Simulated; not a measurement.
# KH₂PO₄: the ³⁹K central transition at 11.7 and 23.5 T

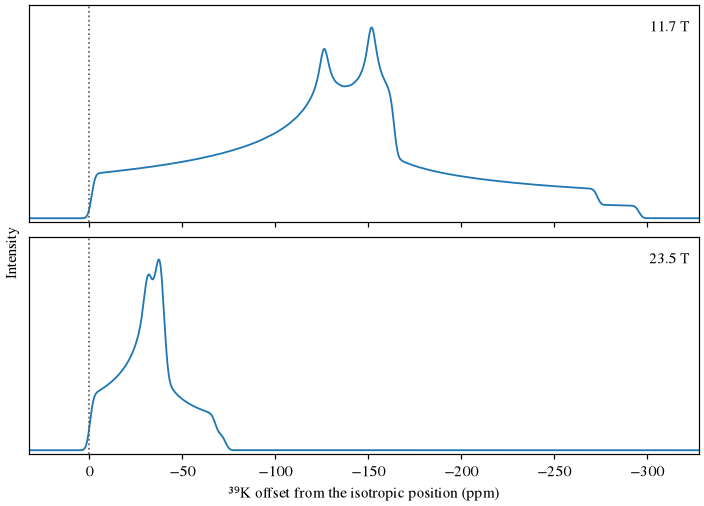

KH₂PO₄, orthorhombic, space group C222₁ (No. 20). The field gradients at the nuclei come from a PBEsol calculation by the program. ³⁹K has spin 3/2. Drawn is its central transition under fast spinning, to second order in the quadrupolar coupling, with 3.7 ppm of broadening; dotted lines mark the isotropic shift.

| site | neighbours | atoms in the computed cell | C_Q (MHz) | η |
| --- | --- | --- | --- | --- |
| K | ten O at 2.75 to 3.37 Å | 2 | 1.52 | 0.82 |

One site gives one such line: its steps and horns come from crystallites in all orientations, not from several sites. The second-order effect pulls the line to the right of its isotropic position, the centre of gravity of K by 130.3 ppm at 11.7 T and by 32.3 ppm at 23.5 T. In ppm it falls with the square of the field, so the line also narrows by the same factor, 4.0. NMR of KH₂PO₄ has been measured on another structure (I4̄2d).

The run (SCF and fields at the nuclei, PBEsol, KPH2O4, 16 atoms, k-mesh 3×3×4, cutoff 420 eV) took 2.2 s on 4 threads of Arm Neoverse V2, shared host.
